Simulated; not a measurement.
# Relaxation around an Al vacancy in AlBO₃

An Al vacancy in AlBO₃, a crystal with space group R3̄c: charge state −3, in a supercell of 79 atoms. The atoms were relaxed with PBEsol.

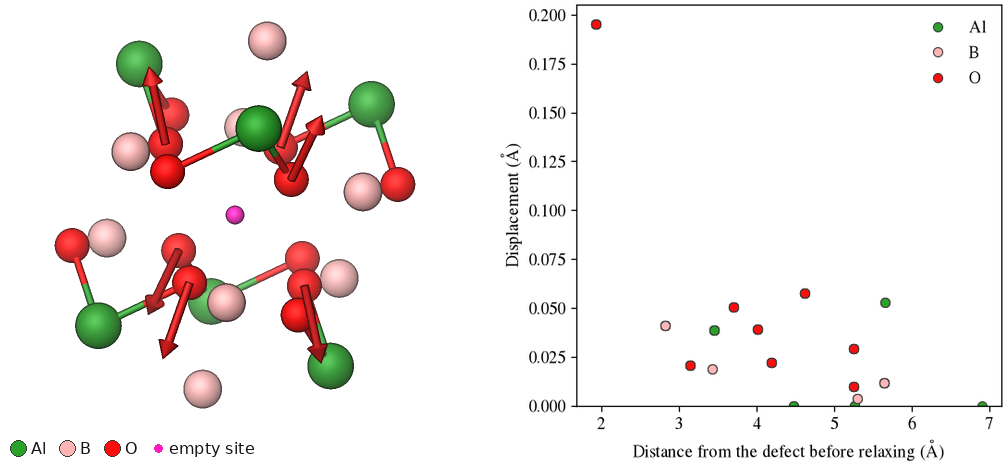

Left: the surroundings of the defect before relaxing, with arrows 8 times as long as the displacements. Right: how far each atom moves.

The nearest neighbours of the empty site are six O. Their distance from it grows from 1.93 to 2.10 Å on average. The largest displacement is 0.20 Å; beyond 4.5 Å, half the shortest distance between a defect and its periodic image, no atom moves by more than 0.06 Å.

Cost of the run (relaxation of atoms, PBEsol, Al15B16O48, 79 atoms, charge -3, k-mesh 1×1×1, cutoff 420 eV): 50 s of wall time on 4 threads of Arm Neoverse V1, shared host.
